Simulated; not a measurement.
# Which axis? Three views of WC

WC, tetragonal, space group P4/nmm (No. 129); a = 3.040 Å and c = 4.445 Å. This is the relaxed structure, by PBEsol.

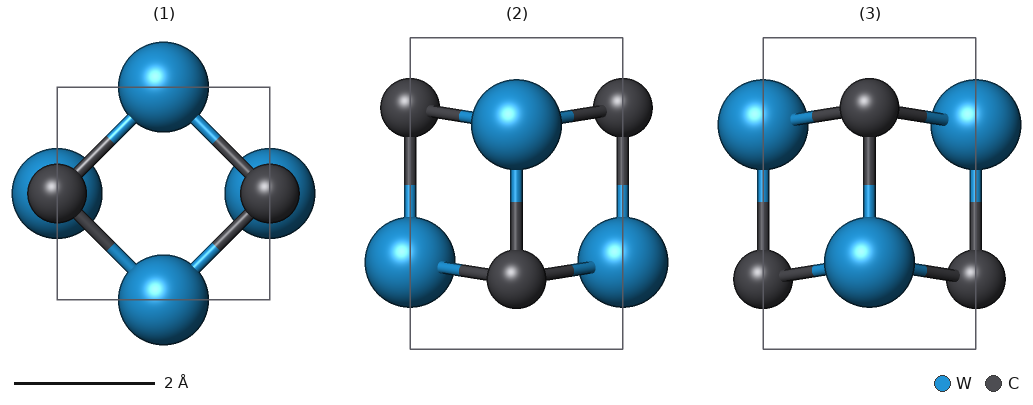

## Read from the plot

1. Which panel looks down c?

## Answers

1. Panel (1). Down c the outline of a tetragonal cell is a square, 3.04 Å on a side. The other two show rectangles of 3.04 by 4.44 Å.

Atoms that lie behind one another merge in such a view: the 8 balls drawn show at 6 places down a, 6 places down b and 4 places down c.

The structure is taken as given: this run doesn't tell whether it is the form that the compound takes at room conditions.

Run time: 1.9 min on 4 threads of Arm Neoverse V2, shared host (cell relaxation, PBEsol, WC, 8 atoms, k-mesh 8×8×8, cutoff 420 eV).
